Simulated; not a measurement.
## BiSBr (Pnma): the host for defect calculations

Aim: the runs on the perfect crystal BiSBr (Pnma) that a defect calculation needs first.

Calculated with an electronic-structure code; plane-wave PAW DFT, PBEsol; relaxation of the defect-free supercell from random displacements, a test of the host's stability; PAW set soft_1.

**1. Starting point**

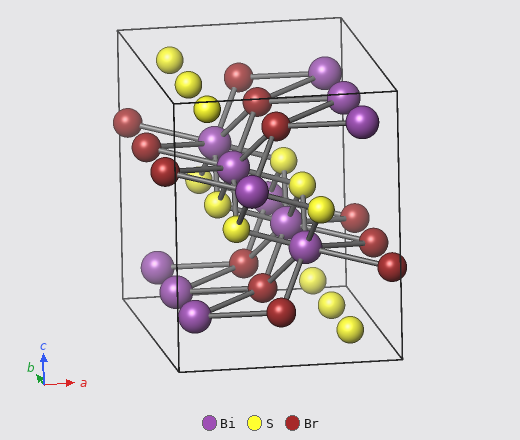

The starting structure, seen slightly off an axis (bismuth purple, sulfur yellow, bromine red). Bonds to atoms that aren't drawn are left out.

**2. Defect free supercell relaxed from displaced atoms**

The input displaces the atoms at random before the relaxation, so that it can leave a symmetric saddle if there is one.

Contents of pristine.rattled/input.yaml:

```yaml
crystal:
  lattice:
    - [8.1124224477, 0.0, 0.0]
    - [0.0, 12.0709151766, 0.0]
    - [0.0, 0.0, 9.8643928712]
  atoms:
    - { symbol: Bi, position: [0.8623936898, 0.0833333333, 0.8676592657] }
    - { symbol: Bi, position: [0.1376063102, 0.25, 0.1323407343] }
    - { symbol: Bi, position: [0.3623936898, 0.0833333333, 0.6323407343] }
    - { symbol: Bi, position: [0.6376063102, 0.25, 0.3676592657] }
    - { symbol: S, position: [0.8304133213, 0.25, 0.0509738981] }
    - { symbol: S, position: [0.6695866787, 0.0833333333, 0.5509738981] }
    - { symbol: S, position: [0.3304133213, 0.25, 0.4490261019] }
    - { symbol: S, position: [0.1695866787, 0.0833333333, 0.9490261019] }
    - { symbol: Br, position: [0.9828297016, 0.0833333333, 0.3227765738] }
    - { symbol: Br, position: [0.5171702984, 0.25, 0.8227765738] }
    - { symbol: Br, position: [0.4828297016, 0.0833333333, 0.1772234262] }
    - { symbol: Br, position: [0.0171702984, 0.25, 0.6772234262] }
    - { symbol: Bi, position: [0.8623936898, 0.4166666667, 0.8676592657] }
    - { symbol: Bi, position: [0.1376063102, 0.5833333333, 0.1323407343] }
    - { symbol: Bi, position: [0.3623936898, 0.4166666667, 0.6323407343] }
    - { symbol: Bi, position: [0.6376063102, 0.5833333333, 0.3676592657] }
    - { symbol: S, position: [0.8304133213, 0.5833333333, 0.0509738981] }
    - { symbol: S, position: [0.6695866787, 0.4166666667, 0.5509738981] }
    - { symbol: S, position: [0.3304133213, 0.5833333333, 0.4490261019] }
    - { symbol: S, position: [0.1695866787, 0.4166666667, 0.9490261019] }
    - { symbol: Br, position: [0.9828297016, 0.4166666667, 0.3227765738] }
    - { symbol: Br, position: [0.5171702984, 0.5833333333, 0.8227765738] }
    - { symbol: Br, position: [0.4828297016, 0.4166666667, 0.1772234262] }
    - { symbol: Br, position: [0.0171702984, 0.5833333333, 0.6772234262] }
    - { symbol: Bi, position: [0.8623936898, 0.75, 0.8676592657] }
    - { symbol: Bi, position: [0.1376063102, 0.9166666667, 0.1323407343] }
    - { symbol: Bi, position: [0.3623936898, 0.75, 0.6323407343] }
    - { symbol: Bi, position: [0.6376063102, 0.9166666667, 0.3676592657] }
    - { symbol: S, position: [0.8304133213, 0.9166666667, 0.0509738981] }
    - { symbol: S, position: [0.6695866787, 0.75, 0.5509738981] }
    - { symbol: S, position: [0.3304133213, 0.9166666667, 0.4490261019] }
    - { symbol: S, position: [0.1695866787, 0.75, 0.9490261019] }
    - { symbol: Br, position: [0.9828297016, 0.75, 0.3227765738] }
    - { symbol: Br, position: [0.5171702984, 0.9166666667, 0.8227765738] }
    - { symbol: Br, position: [0.4828297016, 0.75, 0.1772234262] }
    - { symbol: Br, position: [0.0171702984, 0.9166666667, 0.6772234262] }
basis:
  ecutwfc: 420
  xc_grid: 2
hamiltonian:
  xc: pbesol
  pseudopotentials: { kind: paw, paw: { folder: soft_1 }, xc_functional: pbe }
kpoints:
  mp_grid: { grid: [1, 1, 1] }
scf:
  occupations: { method: fermi_dirac, width: 0.01 }
  max_iter: 100
  lower_state_search: "off"
output:
  forces: true
relax:
  f_tol: 0.015
  max_steps: 120
  random_displacement: { amplitude: 0.06, seed: 9794 }
checkpoint:
  write: "../pristine.rattled.run"
  compress: false
  write_wavefunctions: false
  write_every: 100000
```

Started as:

```
$ dft run input.yaml --threads 8 --pin off --max-ram 15073MiB --backend cpu --events-out ev --progress --plain --runs-dir out
```

Numbers of over 12 decimals in the logs are rounded to 6 here.

The log of the run:

```text
[... repeated set-up lines and file paths are left out, and long positions are rounded to six places ...]
Engine: dft, x86_64-unknown-linux-gnu
Pseudopotentials: kind: paw
Pseudopotential: Bi, paw, valence charge 15, recommended cutoff 420 eV (normal), soft_1/Bi.paw
Pseudopotential: S, paw, valence charge 6, recommended cutoff 420 eV (normal), soft_1/S.paw
Pseudopotential: Br, paw, valence charge 7, recommended cutoff 420 eV (normal), soft_1/Br.paw
Functional definition: PBEsol
  exchange = pbesol_x
  correlation = pbesol_c
Crystal: 36 atoms, lattice volume = 965.964 Å³
Basis set: ecut = 420 eV, 18943 PW (Γ), exchange–correlation on 120×162×144 points (8 copies of the dense FFT grid, shifted against one another)
Bands: 204, of which v1, the nominal top of the filled ones, is band 168 counted from 1 (167 counted from 0)
Symmetry: 1 space group operations
k-points: 1
Non-local potential: Bi, projectors of the file, l = 0: 2, l = 1: 2, l = 2: 2, l = 3: 1
Non-local potential: S, projectors of the file, l = 0: 2, l = 1: 2, l = 2: 1
Non-local potential: Br, projectors of the file, l = 0: 2, l = 1: 2, l = 2: 2
PAW form: soft (Blöchl's): semilocal exchange-correlation on the pseudo side does not see the compensation charge
PAW frozen core: Bi, regenerated for the run's functional, and the local potential with it (the file was generated under x = pbe(κ = 0.804, μ = 0.219515), c = pbe(β = 0.066725))
PAW frozen core: S, regenerated for the run's functional, and the local potential with it (the file was generated under x = pbe(κ = 0.804, μ = 0.219515), c = pbe(β = 0.066725))
PAW frozen core: Br, regenerated for the run's functional, and the local potential with it (the file was generated under x = pbe(κ = 0.804, μ = 0.219515), c = pbe(β = 0.066725))
PAW one-centre angular grid: Bi, 590 points (default); XC on 64 Gauss nodes
PAW one-centre angular grid: S, 110 points (default); XC on 64 Gauss nodes
PAW one-centre angular grid: Br, 110 points (default); XC on 64 Gauss nodes
Initial density: superposition of atomic densities (chi_scale 0.1, normalization cell, long waves kept (reshape's long-wave potential 0.09 eV rms))
Initial wavefunctions: pseudopotential atomic-orbital guess
Functional: x = pbesol(κ = 0.804, μ = 0.123457), c = pbesol(β = 0.046)
SCF iter   1: F=—  HF=-190416.429562 eV  |F-HF|=—  |Δ(HF+E_count)|=         —  Δρ=3.14e-2  dr2=2.54e1  ethr=3.10e-3  ⟨swp⟩=6.0  Hψ=815  notcnv=0
preconditioner: auto → Resta (q_TF=auto, 2.288 Å⁻¹)  ε∞=5.1  [insulator: Δε(μ)=2.001 eV  Ē_g=8.716 eV  σ=0.010 eV  W_gap=1.00  n_scr=190 (ndim 8)  ℏωp=17.6 eV  f_vac=0.001  D(μ)=0.00/eV (n_scr^D=0)  ε∞_Penn≈5.1]
SCF iter   2: F=—  HF=-190412.107241 eV  |F-HF|=—  |Δ(HF+E_count)|=    4.32e0  Δρ=1.68e-2  dr2=7.34e0  ethr=3.10e-3  ⟨swp⟩=4.0  Hψ=317  notcnv=0  defer=28
SCF iter   3: F=—  HF=-190410.452709 eV  |F-HF|=—  |Δ(HF+E_count)|=    1.65e0  Δρ=2.96e-3  dr2=1.94e-1  ethr=2.18e-3  ⟨swp⟩=3.0  Hψ=259  notcnv=0  defer=28
SCF iter   4: F=—  HF=-190410.408673 eV  |F-HF|=—  |Δ(HF+E_count)|=   4.40e-2  Δρ=7.73e-4  dr2=7.90e-3  ethr=5.78e-5  ⟨swp⟩=3.0  Hψ=335  notcnv=0  defer=28
SCF iter   5: F=—  HF=-190410.409120 eV  |F-HF|=—  |Δ(HF+E_count)|=   4.47e-4  Δρ=2.01e-4  dr2=5.20e-4  ethr=2.35e-6  ⟨swp⟩=2.0  Hψ=325  notcnv=0  defer=28
SCF iter   6: F=—  HF=-190410.410451 eV  |F-HF|=—  |Δ(HF+E_count)|=   1.33e-3  Δρ=4.38e-5  dr2=2.83e-5  ethr=1.55e-7  ⟨swp⟩=2.0  Hψ=321  notcnv=0  defer=28
SCF iter   7: F=-190410.410474 eV  HF=-190410.410473 eV  |F-HF|=8.42e-7  |Δ(HF+E_count)|=   2.23e-5  Δρ=1.22e-5  dr2=2.34e-6  ethr=1.67e-9  ⟨swp⟩=4.0  Hψ=652  notcnv=0
SCF 1 converged in 7 iterations: F = -190410.410474 eV  dr2 = 2.34e-6
  greatest PAW one-centre occupation: 0.990 electrons in one spin orbital (limit 2), on the Bi atom at site 1 (counted from 0), in its partial waves of l = 2
relax step   1: F+E_penalty+E_count = -190410.41047377 eV  Δ(F+E_penalty+E_count) = +0.000e0 eV  max|allowed force component| = 6.681e-1 eV/Å  Δτ_max = 0.0000 Å  (7 SCF iters, dr2 threshold 5.63e-6 eV, accepted)
[... the SCF cycles and remarks between the steps are left out from here to the last step ...]
relax step   2: F+E_penalty+E_count = -190410.42746871 eV  Δ(F+E_penalty+E_count) = -1.699e-2 eV  max|allowed force component| = 1.197e0 eV/Å  Δτ_max = 0.1768 Å  (6 SCF iters, dr2 threshold 2.79e-5 eV, accepted)
relax step   3: F+E_penalty+E_count = -190410.78045715 eV  Δ(F+E_penalty+E_count) = -3.530e-1 eV  max|allowed force component| = 5.616e-2 eV/Å  Δτ_max = 0.1176 Å  (6 SCF iters, dr2 threshold 8.95e-5 eV, accepted)
relax step   4: F+E_penalty+E_count = -190410.78045722 eV  Δ(F+E_penalty+E_count) = -6.275e-8 eV  max|allowed force component| = 5.615e-2 eV/Å  Δτ_max = 0.0000 Å  (6 SCF iters, accepted)
relax step   5: F+E_penalty+E_count = -190410.78577166 eV  Δ(F+E_penalty+E_count) = -5.314e-3 eV  max|allowed force component| = 3.378e-2 eV/Å  Δτ_max = 0.0425 Å  (6 SCF iters, accepted)
relax step   6: F+E_penalty+E_count = -190410.78655872 eV  Δ(F+E_penalty+E_count) = -7.871e-4 eV  max|allowed force component| = 5.604e-3 eV/Å  Δτ_max = 0.0139 Å  (6 SCF iters, dr2 threshold 4.13e-7 eV, accepted)
iter 1 solved again at ethr=1.00e-12 eV; its pass at ethr=3.10e-3 eV (dr2=2.30e-9 eV) is discarded
SCF iter   1: F=—  HF=-190410.786553 eV  |F-HF|=—  |Δ(HF+E_count)|=         —  Δρ=6.41e-7  dr2=2.16e-9  ethr=1.00e-12  ⟨swp⟩=2.0  Hψ=643  notcnv=0  defer=28
iter 2 did not close the SCF: its close was put off for the readings that it lacked (scf_convergence_deferred on its scf_iter line)
SCF iter   2: F=-190410.786559 eV  HF=-190410.786559 eV  |F-HF|=1.16e-10  |Δ(HF+E_count)|=   5.25e-6  Δρ=3.31e-7  dr2=7.94e-10  ethr=1.00e-12  ⟨swp⟩=3.0  Hψ=439  notcnv=0  defer=28
iter 3 did not close the SCF: its close was put off for the readings that it lacked (scf_convergence_deferred on its scf_iter line)
SCF iter   3: F=-190410.786559 eV  HF=-190410.786559 eV  |F-HF|=8.73e-11  |Δ(HF+E_count)|=  1.16e-10  Δρ=2.14e-7  dr2=3.97e-10  ethr=1.00e-12  ⟨swp⟩=1.0  Hψ=176  notcnv=0  defer=28
iter 4 did not close the SCF: its close was put off for the readings that it lacked (scf_convergence_deferred on its scf_iter line)
SCF iter   4: F=-190410.786559 eV  HF=-190410.786559 eV  |F-HF|=8.73e-11  |Δ(HF+E_count)|=  2.04e-10  Δρ=8.69e-8  dr2=3.76e-11  ethr=1.00e-12  ⟨swp⟩=1.0  Hψ=176  notcnv=0  defer=28
iter 5 did not close the SCF: its close was put off for the readings that it lacked (scf_convergence_deferred on its scf_iter line)
SCF iter   5: F=-190410.786559 eV  HF=-190410.786559 eV  |F-HF|=2.91e-11  |Δ(HF+E_count)|=  5.82e-11  Δρ=6.03e-8  dr2=1.30e-11  ethr=1.00e-12  ⟨swp⟩=1.0  Hψ=176  notcnv=0  defer=28
SCF iter   6: F=-190410.786559 eV  HF=-190410.786559 eV  |F-HF|=5.82e-11  |Δ(HF+E_count)|=  2.91e-11  Δρ=2.56e-8  dr2=2.03e-12  ethr=1.00e-12  ⟨swp⟩=1.0  Hψ=384  notcnv=0
SCF 7 converged in 6 iterations: F = -190410.786559 eV  dr2 = 2.03e-12
relax step   7: F+E_penalty+E_count = -190410.78655872 eV  Δ(F+E_penalty+E_count) = -2.619e-10 eV  max|allowed force component| = 5.599e-3 eV/Å  Δτ_max = 0.0000 Å  (6 SCF iters, accepted)
SCF converged after 6 iterations
Free energy (F): -190410.786559 eV
Harris-Foulkes:  -190410.786559 eV  (|F-HF|=5.82e-11)
Internal energy: -190410.786559 eV  (E = F + TS)
E sigma→0 (E₀):  -190410.786559 eV
Fermi energy:    7.209229 eV
--- Per-component energies (eV) ---
  E_band       = -1674.204736
  E_kinetic    = 5856.107643
  E_local      = -22090.173027  (includes V_loc(G=0)·N_el)
  E_nonlocal   = 5977.476071
  E_hartree    = 8072.558810
  E_xc         = -5203.930677
  E_vxc        = -3873.412785  (∫ρ·V_xc dr)
  E_paw        = -160423.636870  (= ΣΔE_a)
  E_vpaw       = -3689.322628  (= ΣTr[D̂ρ^β])
  E_aug_tail   = 0.002374  (compensation charges beyond the density's cutoff)
  E_ewald      = -22602.119057
  E_core_change = 2.928175  (= ΣΔE_core)
  E_smearing   = -0.000000  (= −TS)
  E_closure    = 0.000000  (closes the sum)
  Σ components = -190410.786559   (vs F -190410.786559, Δ=0.00e0)
--- Forces (eV/Å), atoms counted from 1 ---
  atom   1  Bi    -0.00144006     0.00326053    -0.00207764
  atom   2  Bi     0.00117125     0.00184149     0.00040705
  atom   3  Bi    -0.00074428     0.00065742     0.00352950
  atom   4  Bi     0.00109372    -0.00025843     0.00196807
  atom   5  S     -0.00062808     0.00080545    -0.00206334
  atom   6  S     -0.00102390    -0.00073434    -0.00266413
  atom   7  S     -0.00289813    -0.00206335     0.00013542
  atom   8  S      0.00162848     0.00069981     0.00064954
  atom   9  Br    -0.00032514    -0.00086033    -0.00002996
  atom  10  Br    -0.00063226    -0.00043165    -0.00243577
  atom  11  Br     0.00176418    -0.00022902    -0.00191866
  atom  12  Br    -0.00099309    -0.00091041    -0.00090085
  atom  13  Bi    -0.00036202    -0.00072529    -0.00117890
  atom  14  Bi    -0.00077397    -0.00068258     0.00203552
  atom  15  Bi     0.00033913     0.00026818     0.00559948
  atom  16  Bi     0.00008275    -0.00023441     0.00183592
  atom  17  S      0.00083927     0.00201918    -0.00188262
  atom  18  S     -0.00017492    -0.00172717    -0.00193443
  atom  19  S     -0.00035103    -0.00078596    -0.00005956
  atom  20  S      0.00044314     0.00055788     0.00115687
  atom  21  Br     0.00023171    -0.00033189    -0.00115598
  atom  22  Br    -0.00006046     0.00250714    -0.00056227
  atom  23  Br    -0.00028699    -0.00300226    -0.00109484
  atom  24  Br     0.00042825     0.00253169     0.00028275
  atom  25  Bi    -0.00152816    -0.00237686     0.00299574
  atom  26  Bi     0.00033553    -0.00410017     0.00121174
  atom  27  Bi    -0.00088775    -0.00362459     0.00381108
  atom  28  Bi     0.00124758    -0.00132713     0.00134468
  atom  29  S      0.00055541    -0.00034500    -0.00129522
  atom  30  S      0.00023991    -0.00003708    -0.00119001
  atom  31  S     -0.00064398     0.00075242    -0.00017803
  atom  32  S      0.00120707     0.00256244     0.00043208
  atom  33  Br     0.00077400     0.00067751    -0.00149086
  atom  34  Br    -0.00016017    -0.00034606    -0.00052401
  atom  35  Br     0.00071814     0.00250571    -0.00061242
  atom  36  Br     0.00081520     0.00348708    -0.00214599
  max |Σ_I F_I| component: 3.20e-7 eV/Å
--- Relaxed structure (7 steps of the walk, 7 accepted, 0 SCFs on fresh bases) ---
  F+E_penalty+E_count = -190410.78655872 eV   max|allowed force component| = 5.599e-3 eV/Å
  atoms:
    - { symbol: Bi, position: [0.865254, 0.083400, 0.865939] }
    - { symbol: Bi, position: [0.133833, 0.250113, 0.133917] }
    - { symbol: Bi, position: [0.365433, 0.084158, 0.633790] }
    - { symbol: Bi, position: [0.633993, 0.250840, 0.365796] }
    - { symbol: S, position: [0.829900, 0.250067, 0.050170] }
    - { symbol: S, position: [0.669351, 0.084084, 0.550017] }
    - { symbol: S, position: [0.330071, 0.250747, 0.449587] }
    - { symbol: S, position: [0.169174, 0.083461, 0.949708] }
    - { symbol: Br, position: [0.985156, 0.083509, 0.327696] }
    - { symbol: Br, position: [0.514057, 0.250654, 0.827676] }
    - { symbol: Br, position: [0.484884, 0.083985, 0.172265] }
    - { symbol: Br, position: [0.014216, 0.250207, 0.672310] }
    - { symbol: Bi, position: [0.865183, 0.416787, 0.865992] }
    - { symbol: Bi, position: [0.133876, 0.583466, 0.133898] }
    - { symbol: Bi, position: [0.365256, 0.417452, 0.633726] }
    - { symbol: Bi, position: [0.634016, 0.584131, 0.365856] }
    - { symbol: S, position: [0.829918, 0.583461, 0.050172] }
    - { symbol: S, position: [0.669244, 0.417378, 0.550076] }
    - { symbol: S, position: [0.330027, 0.584118, 0.449671] }
    - { symbol: S, position: [0.169162, 0.416813, 0.949739] }
    - { symbol: Br, position: [0.985127, 0.416789, 0.327735] }
    - { symbol: Br, position: [0.514125, 0.583848, 0.827582] }
    - { symbol: Br, position: [0.485148, 0.417490, 0.172205] }
    - { symbol: Br, position: [0.013970, 0.583370, 0.672197] }
    - { symbol: Bi, position: [0.865293, 0.750093, 0.865838] }
    - { symbol: Bi, position: [0.133804, 0.916853, 0.133898] }
    - { symbol: Bi, position: [0.365397, 0.750828, 0.633850] }
    - { symbol: Bi, position: [0.633874, 0.917451, 0.365811] }
    - { symbol: S, position: [0.829874, 0.916802, 0.050108] }
    - { symbol: S, position: [0.669288, 0.750778, 0.550082] }
    - { symbol: S, position: [0.329965, 0.917360, 0.449686] }
    - { symbol: S, position: [0.169187, 0.750108, 0.949741] }
    - { symbol: Br, position: [0.985009, 0.750169, 0.327701] }
    - { symbol: Br, position: [0.514103, 0.917400, 0.827632] }
    - { symbol: Br, position: [0.485059, 0.750531, 0.172195] }
    - { symbol: Br, position: [0.014107, 0.916655, 0.672307] }
```

Wall time 19 s (8 threads of AMD EPYC 7R43, shared host); peak memory 1 GiB; 2.1 min of CPU time.

Step by step:

```tsv
step	energy less that of the first step (eV)	largest force component (eV/Å)
1	0.0000	0.6681
2	-0.0170	1.1969
3	-0.3700	0.0562
4	-0.3700	0.0561
5	-0.3753	0.0338
6	-0.3761	0.0056
7	-0.3761	0.0056
```

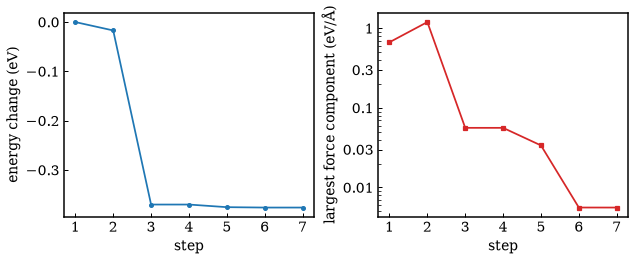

Energy and largest force along the relaxation.

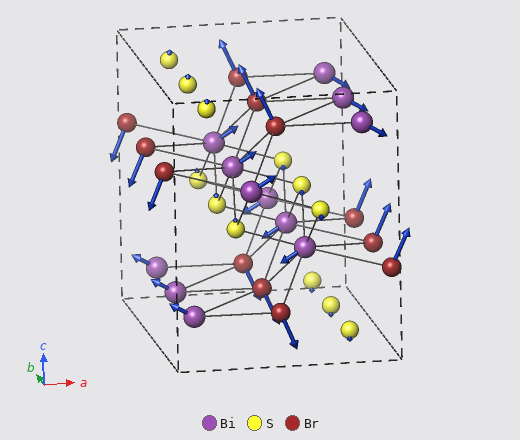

Displacements in the relaxation from the typed sites, exaggerated, the mean shift taken out; the longest in the cell stands for 0.05 Å. Bonds to atoms that aren't drawn are left out.

The atoms that moved most (Å, from the sites as typed, ahead of the random displacement, the mean shift of all atoms taken out):

```tsv
atom	dx	dy	dz	length
Br21	0.022	-0.004	0.050	0.055
Br9	0.022	-0.003	0.049	0.054
Br10	-0.022	0.003	0.049	0.054
Br33	0.021	-0.003	0.050	0.054
Br24	-0.023	-0.005	-0.049	0.054
Br23	0.022	0.005	-0.049	0.054
Br34	-0.022	0.004	0.049	0.054
Br35	0.021	0.001	-0.049	0.053
```

Final coordinates:

```xyz
36
Lattice="8.1124 0.0000 0.0000 0.0000 12.0709 0.0000 0.0000 0.0000 9.8644" Properties=species:S:1:pos:R:3 pbc="T T T"
Bi    7.0193    1.0067    8.5420
Bi    1.0857    3.0191    1.3210
Bi    2.9645    1.0159    6.2519
Bi    5.1432    3.0279    3.6084
S     6.7325    3.0185    0.4949
S     5.4301    1.0150    5.4256
S     2.6777    3.0268    4.4349
S     1.3724    1.0075    9.3683
Br    7.9920    1.0080    3.2325
Br    4.1702    3.0256    8.1645
Br    3.9336    1.0138    1.6993
Br    0.1153    3.0202    6.6319
Bi    7.0187    5.0310    8.5425
Bi    1.0861    7.0430    1.3208
Bi    2.9631    5.0390    6.2513
Bi    5.1434    7.0510    3.6089
S     6.7326    7.0429    0.4949
S     5.4292    5.0381    5.4262
S     2.6773    7.0508    4.4357
S     1.3723    5.0313    9.3686
Br    7.9918    5.0310    3.2329
Br    4.1708    7.0476    8.1636
Br    3.9357    5.0395    1.6987
Br    0.1133    7.0418    6.6308
Bi    7.0196    9.0543    8.5410
Bi    1.0855   11.0673    1.3208
Bi    2.9643    9.0632    6.2525
Bi    5.1423   11.0745    3.6085
S     6.7323   11.0666    0.4943
S     5.4295    9.0626    5.4262
S     2.6768   11.0734    4.4359
S     1.3725    9.0545    9.3686
Br    7.9908    9.0552    3.2326
Br    4.1706   11.0739    8.1641
Br    3.9350    9.0596    1.6986
Br    0.1144   11.0649    6.6319
```

The relaxation ends 10 meV an atom lower than the displaced start, with a largest force component of 0.0056 eV/Å.

**3. What came out**

| Quantity | Value |
| --- | --- |
| symmetric supercell less the displaced and relaxed one | 0.000 eV |

What this shows: The energy fell by 0.376 eV from the randomly displaced start; against the sites as typed, Br21 ends farthest off, by 0.05 Å, once the mean shift is taken out. The displaced cell ends within 0.01 eV of the symmetric one, so no lower structure shows in this supercell. All at zero temperature.

[Logs are printed without paths, hosts, clocks, repeated set-up lines and the standing remarks that a program may print on its own settings, such as how far it seeks lower states.]

[Hosts, paths, dates, database ids (printed as entryN), source tags and the programs' standing remarks are cut or masked in the printed files.]

[Runs of the host that timed out are not shown.]

[For some hosts the program warned that the k-mesh of the response run may be too coarse for force constants and the static dielectric constant; such warnings are not always shown.]
